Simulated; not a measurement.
# LiF (Fm-3m): Ag_Li, q = −1, part 2 of 2

Aim: the structure, spin and electronic states of Ag_Li in LiF (Fm-3m) with charge −1. The model is a cell of 54 host atoms with 1 Li taken out and 1 Ag put in.

Plane-wave PAW DFT, PBEsol; relaxation and single points of a defect supercell at fixed charge in a uniform background.

So far: Set-up; Geometry, PBEsol.

### 3. Single point

Level of this step: plane-wave PAW DFT, PBEsol; single point of a charged defect supercell on the structure relaxed with PBEsol; PAW set soft_1.

Defect states can disperse in a cell of this size, so the energy is taken again at a 2×2×2 shifted mesh, on the relaxed structure. This run also reports how far each state near the gap is spread, and the spin density at the nuclei.

The sampling is now a 2×2×2 shifted mesh.

Input file qm1_M1.point/input.yaml:

```yaml
crystal:
  checkpoint: "../qm1_M1.relax.run"
  host: checkpoint
total_charge: -1
basis:
  ecutwfc: 420
  xc_grid: 2
hamiltonian:
  xc: pbesol
  pseudopotentials: { kind: paw, paw: { folder: soft_1 }, xc_functional: pbe }
kpoints:
  mp_grid: { grid: [2, 2, 2], shift: [0.5, 0.5, 0.5] }
magnetization:
  spin_polarized: true
  initial_magnetization: 1
  spin_locking: { lock_magnetization: hard }
scf:
  occupations: { method: fermi_dirac, width: 0.01 }
  max_iter: 100
output:
  forces: true
  eigenvalues: true
  charged_corrections:
    epsilon: 2.09
    static_epsilon: 9.46
    defect_position: [0.666667, 0.666667, 0.333333]
  eigenstates: { localisation: true }
  populations: true
  efg: {}
  band_densities: [{ bands: [v1, v1] }, { bands: [c1, c1] }]
  write_density: true
  write_potential: true
  volumetric_format: npy
checkpoint:
  read: "../qm1_M1.relax.run"
  write: "../qm1_M1.point.run"
  compress: false
  write_wavefunctions: false
  write_every: 100000
```

The run is started by

```console
$ dft run input.yaml --threads 4 --pin off --max-ram 7536MiB --backend cpu --events-out ev --progress --plain --runs-dir out
```

Numbers of over 12 decimals in the logs are rounded to 6 here.

Log:

```text
[...]
crystal.checkpoint: the structure is that of <dir>, a `relax` run, at its step 5: its result, under pbesol at a charge of -1 e; 54 atoms read, 0 with a starting moment; crystal.structure_sha256 for this input is
Ag: output.efg is read without spin–orbit coupling, which moves field gradients at and beside such atoms by some per cent and up to a factor of two; PAW files take it under magnetization.noncollinear and magnetization.spin_orbit
[...]
Crystal: 54 atoms, lattice volume = 434.138 Å³
Basis set: ecut = 420 eV, 8441 PW (Γ), exchange–correlation on 120×120×120 points (8 copies of the dense FFT grid, shifted against one another)
Bands: 198, of which v1, the nominal top of the filled ones, is band 144 counted from 1 (143 counted from 0)
Symmetry: 1 space group operations
[...]
k-points: 4 of 8 (time reversal used)
[...]
Starting moments: Σ|m| = 1 μB on 54 of 54 sites; this step starts from the density that it was given
[...]
iter 1 solved again at ethr=8.14e-7 eV; its pass at ethr=3.10e-3 eV (dr2=2.34e-3 eV) is discarded
[...]
SCF iter   8: F=-34481.718686 eV  HF=-34481.718686 eV  |F-HF|=1.59e-9  |Δ(HF+E_count)|=   1.52e-9  Δρ=4.42e-7 (↑4.42e-7 ↓4.21e-7)  dr2=1.89e-9  dr2_m=8.87e-12  M=1.000 μB ∫|m|=1.037 μB  ethr=1.96e-12  ⟨swp⟩=5.5  Hψ=5776  notcnv=0
SCF 1 converged in 8 iterations: F = -34481.718686 eV  dr2 = 1.89e-9
[...]
SCF converged after 8 iterations
Stability checked in part: among states of this total moment the steps that led to this state did not find it unstable. No probe was made; neither looks for a lower state of another moment (fixed_total_moment; see scf.lower_state_search)
Magnetization: 1.0000 μB (144.0000 up, 143.0000 down)
Absolute magnetization: 1.0502 μB (∫|ρ↑−ρ↓|, with the PAW one-centre terms)
[...]
Per-site moments (μB) at R_I (Å): [(0.00118655, 0.717165), (0.000531606, 0.823219), (0.000232882, 0.822865), [... 51 left out ...]
Free energy (F): -34481.718686 eV
[...]
Internal energy: -34481.718686 eV  (E = F + TS)
E sigma→0 (E₀):  -34481.718686 eV
Fermi energy:    8.744719 (↑ 9.876127, ↓ 6.883492) eV
[...]
--- Forces (eV/Å), atoms counted from 1 ---
  atom   1  Li    -0.00176868     0.00193260    -0.00683592
  atom   2  F     -0.00173431    -0.00114784     0.00318433
  [... 6 atoms left out ...]
  atom   9  Li     0.01569075    -0.01346429     0.00102134
  [... 3 atoms left out ...]
  atom  13  Li     0.01474149     0.00222557    -0.01484940
  [... 1 atom left out ...]
  atom  15  Li     0.00038135    -0.00786869    -0.00888883
  [... 12 atoms left out ...]
  atom  28  F      0.01314101     0.00664981    -0.03195005
  [... 3 atoms left out ...]
  atom  32  F      0.01634002    -0.03351838     0.00985181
  [... 1 atom left out ...]
  atom  34  F      0.03085823    -0.01119310    -0.00799258
  [... 9 atoms left out ...]
  atom  44  F     -0.03287936     0.01504131     0.01342894
  [... 1 atom left out ...]
  atom  46  F     -0.01505425     0.03093075    -0.00356884
  [... 3 atoms left out ...]
  atom  50  F     -0.01029093    -0.00699832     0.03224979
  atom  51  Ag     0.00085308     0.00065045    -0.00229094
  [... 3 atoms left out ...]
  max |Σ_I F_I| component: 3.11e-7 eV/Å
--- PAW observables at the nuclei: V_zz in 10²¹ V/m², potentials from the cell's mean, atoms counted from 1 ---
  [... 16 lines on atoms farther from the defect left out ...]
  atom   9  Li V_zz =    -0.055138   η = 0.0411   by run symmetry: allowed
            electrostatic potential = -167.240437 V   contact ρ = 93.014454 e/Å³   contact ρ_s (e/Å³): all electrons +0.040835, valence +0.040572
  [... 6 lines on atoms farther from the defect left out ...]
  atom  13  Li V_zz =    -0.055647   η = 0.0622   by run symmetry: allowed
[...]
atom  15  Li V_zz =    -0.057269   η = 0.0835   by run symmetry: allowed
[...]
atom  28  F  V_zz =    -0.897997   η = 0.0059   by run symmetry: allowed
[...]
atom  32  F  V_zz =    -0.892899   η = 0.0017   by run symmetry: allowed
[...]
atom  34  F  V_zz =    -0.892387   η = 0.0063   by run symmetry: allowed
[...]
atom  44  F  V_zz =    -0.891336   η = 0.0115   by run symmetry: allowed
[...]
atom  46  F  V_zz =    -0.889593   η = 0.0027   by run symmetry: allowed
[...]
atom  50  F  V_zz =    -0.885141   η = 0.0074   by run symmetry: allowed
[...]
atom  51  Ag V_zz =    -0.100842   η = 0.6028   by run symmetry: allowed
[...]
--- Charged-cell corrections in eV (Makov–Payne, q = -1.000 e, ε = 2.090 of the electrons, 9.460 with the ions) ---
[...]
E_corr1          = +1.314032  (monopole, q²α_M/2εL)
  F Makov-Payne    = n/a  (the rows are of the electrons' constant alone; dft place-levels tells what screens the charge)
[...]
--- Band table (eV; the first three rows and the last of 8) ---
[...]
[... further k-points left out ...]
--- Löwdin populations: 54 sites ---
  site symbol       q [e]    m [muB]
     0     Li      2.2242     0.0014
     1      F      7.7235     0.0013
  [... 6 atoms left out ...]
     8     Li      2.2428     0.0168
  [... 3 atoms left out ...]
    12     Li      2.2429     0.0169
  [... 1 atom left out ...]
    14     Li      2.2429     0.0169
  [... 12 atoms left out ...]
    27      F      7.7169     0.0331
  [... 3 atoms left out ...]
    31      F      7.7169     0.0333
  [... 1 atom left out ...]
    33      F      7.7168     0.0334
  [... 9 atoms left out ...]
    43      F      7.7168     0.0333
  [... 1 atom left out ...]
    45      F      7.7168     0.0335
  [... 3 atoms left out ...]
    49      F      7.7168     0.0337
    50     Ag     18.7799     0.5174
  [... 3 atoms left out ...]
  spilling = 0.005861 (of n_electrons = 287.000000)
--- Band densities, each state counted as filled ---
  window                                       electrons  max residual (eV)  cut levels
  bands: [v1, v1]                    1.000000 + 1.000000             2.0e-4           0
  bands: [c1, c1]                    1.000000 + 1.000000             1.3e-4           0
```

Elapsed: 76 s, on 4 threads of Arm Neoverse V1, shared host; peak memory 2.1 GiB; 4.7 min of CPU time.

Under PBEsol at a 2×2×2 shifted mesh the largest force component on this structure is 0.03 eV/Å.

States next to the filling edge at the first k-point, on the run's own zero (eigenstates.tsv). The participation number counts the atoms that a state is spread over, of 54; bands count from 0.

```
spin  band  energy (eV)  occupation  participation  largest share on  share
down   137        1.769        1.00           18.3               F50   0.10
down   138        3.777        1.00            1.4              Ag51   0.86
down   139        3.777        1.00            1.4              Ag51   0.86
down   140        3.778        1.00            1.4              Ag51   0.86
down   141        4.833        1.00            1.7              Ag51   0.76
down   142        4.833        1.00            1.7              Ag51   0.76
down   143        8.917        0.00            8.3              Ag51   0.31
down   144       11.250        0.00           47.2                F6   0.05
down   145       11.782        0.00           33.5              Ag51   0.10
down   146       11.941        0.00           21.0              Ag51   0.13
down   147       11.947        0.00           21.1              Ag51   0.13
  up   138        3.625        1.00            1.4              Ag51   0.84
  up   139        3.625        1.00            1.4              Ag51   0.84
  up   140        3.625        1.00            1.4              Ag51   0.84
  up   141        4.722        1.00            1.7              Ag51   0.75
  up   142        4.722        1.00            1.7              Ag51   0.75
  up   143        8.464        1.00            8.0              Ag51   0.31
  up   144       11.180        0.00           48.6              Ag51   0.05
  up   145       11.528        0.00           34.1              Ag51   0.10
  up   146       11.585        0.00           17.9              Ag51   0.15
  up   147       11.592        0.00           17.9              Ag51   0.15
  up   148       12.210        0.00           47.1               F52   0.04
```

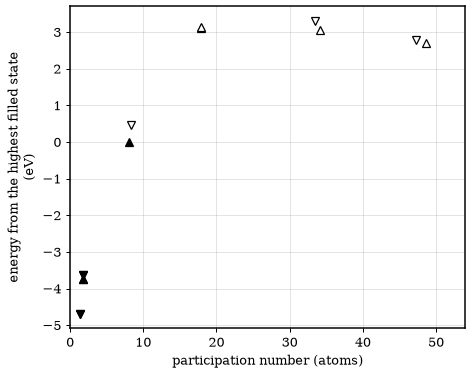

States next to the filling edge at the first k-point: energy against spread. Filled marks are occupied, open marks empty; triangles up and down are the spins.

Under PBEsol at the first k-point of a 2×2×2 shifted mesh, the highest filled state is spin up, spread over 8 of 54 atoms, and the lowest empty one, 0.45 eV above it, is spin down, spread over 8 of 54 atoms.

Löwdin populations of the atoms near the centre, and their excess over far atoms of the same element, which can also hold differences between inequivalent host sites (the log counts sites from 0):

```
atom  distance from the centre (Å)  electrons  excess
Ag51                          0.00     18.780       -
 F44                          2.35      7.717  -0.007
 F46                          2.35      7.717  -0.007
 F50                          2.35      7.717  -0.007
 F28                          2.35      7.717  -0.006
 F32                          2.35      7.717  -0.007
 F34                          2.35      7.717  -0.007
Li15                          2.82      2.243   0.019
```

The largest moments in the atoms' spheres: Ag51 0.11, F50 0.04, F46 0.04, F34 0.04, F44 0.04, F32 0.04 μB.

Isotropic hyperfine couplings from the contact spin densities (Fermi contact term with core polarisation, no dipolar part), the largest:

```
atom  isotope  distance from the centre (Å)  contact spin density (e/Å³)  A (MHz)
Ag51    107Ag                          0.00                         61.4  -1654.7
 F50      19F                          2.35                         1.28    795.7
 F46      19F                          2.35                         1.27    791.1
 F34      19F                          2.35                         1.27    790.4
 F44      19F                          2.35                         1.26    787.3
 F32      19F                          2.35                         1.26    787.3
 F28      19F                          2.35                         1.25    782.3
  F8      19F                          3.48                        0.112     69.9
 F52      19F                          3.48                        0.112     69.6
 F20      19F                          3.48                        0.111     69.4
```

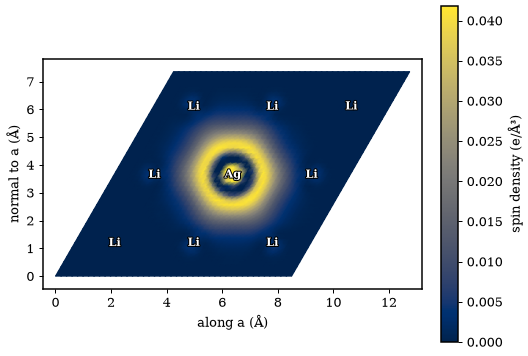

Spin density in the ac plane at fractional y = 0.667, through the centre, with atoms of Li and Ag within 0.45 Å of it.

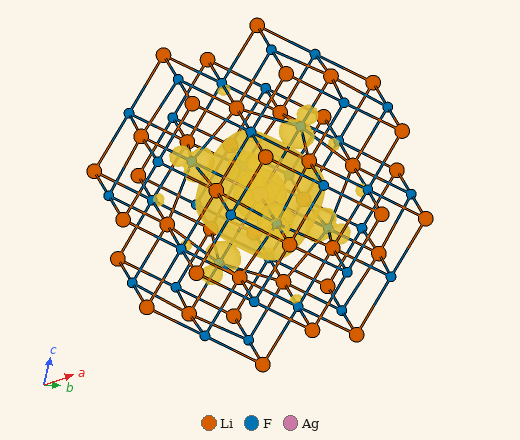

Surface of spin density = 0.013 e/Å³, which holds about 70 % of the integral of its size. Atoms within 5.5 Å of the centre are drawn.

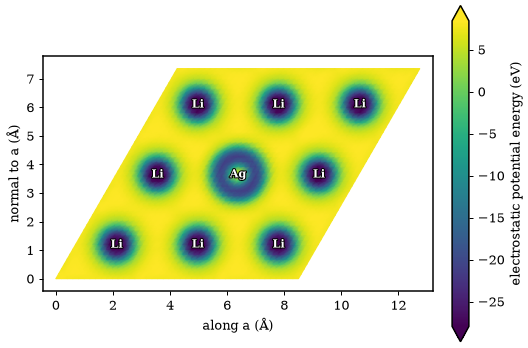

Electrostatic potential energy in the ac plane at fractional y = 0.667, through the centre, with atoms of Li and Ag within 0.45 Å of it. With pseudopotentials it is smooth inside the atoms' cores, unlike the true potential.

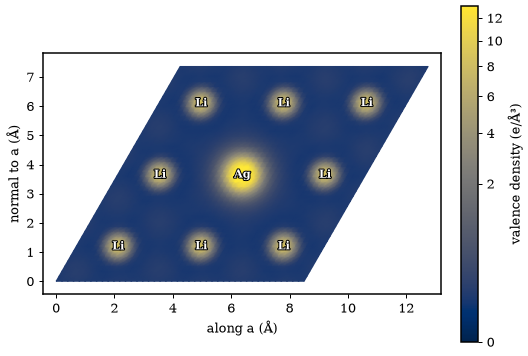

Valence density in the ac plane at fractional y = 0.667, through the centre, with atoms of Li and Ag within 0.45 Å of it. It is the smooth field of the valence electrons, not physical close to the nuclei. The colour scale is stretched toward low values.

From the caveats of place-levels on the PBEsol run of this state at a 2×2×2 shifted mesh, each cut to its opening words:

- charge −1 (1 μB): its alignment with the host at atomic sites is doubtful: the cell is too small to show whether the defect's potential has decayed: take a larger one

### 4. Results

```yaml
charge: −1
total_moment: 1.00 μB, locked in the input
energy_gained_in_the_first_finished_relaxation_of_this_state_as_set_up: 5.65 eV, from the randomly displaced start
largest_displacement_from_the_ideal_sites: 0.35 Å
neighbours_of_ag51: F 2.35, F 2.35, F 2.35, F 2.35, F 2.35, F 2.35 Å
correction_by_place_levels_image_charge_and_alignment_pbesol: -0.34 eV
move_of_ag51_off_its_site: 0.01 Å
highest_filled_state_at_the_first_k_point: spin up, spread over 8 of 54 atoms
lowest_empty_state_at_the_first_k_point: 0.45 eV above it, spin down, spread over 8 of 54 atoms
largest_contact_hyperfine_coupling: -1655 MHz (107Ag, Ag51)
```

In words: At charge −1 the cell relaxes by 5.65 eV from its start (a figure that depends in part on that start) in its first finished relaxation; after the last one (PBEsol) atoms stand up to 0.35 Å from the ideal sites; at the first k-point the highest filled state is spread over 8 of 54 atoms and the lowest empty one lies 0.45 eV above it. place-levels (PBEsol) holds charge −1 at 1 μB, and puts (0/−1) at 7.52 eV above the valence top, with a gap of 9.06 eV. The energy fell by 5.654 eV from the randomly displaced start; against the sites as typed, F50 ends farthest off, by 0.35 Å, once the mean shift is taken out. Against a neutral run at the same places, place-levels reads the difference in charge as narrow (1.10 Å where it is widest against the cell, wide from 1.20 Å); the carrier so read can be that of either run. Keep in mind: the images are only 8.5 Å apart; PBEsol makes the gap too small and tends to spread out bound carriers; spin–orbit coupling, which can matter with heavy atoms, is left out.

[Logs are printed without paths, hosts, clocks, repeated set-up lines and the standing remarks that a program may print on its own settings, such as how far it seeks lower states.]

[Hosts, paths, dates, database ids (printed as entryN), source tags and the programs' standing remarks are cut or masked in the printed files.]

[A defect's name tells the site on which it was built; relaxed atoms can leave that site.]

[For some hosts the program warned that the k-mesh of the response run may be too coarse for force constants and the static dielectric constant; such warnings are not shown here.]
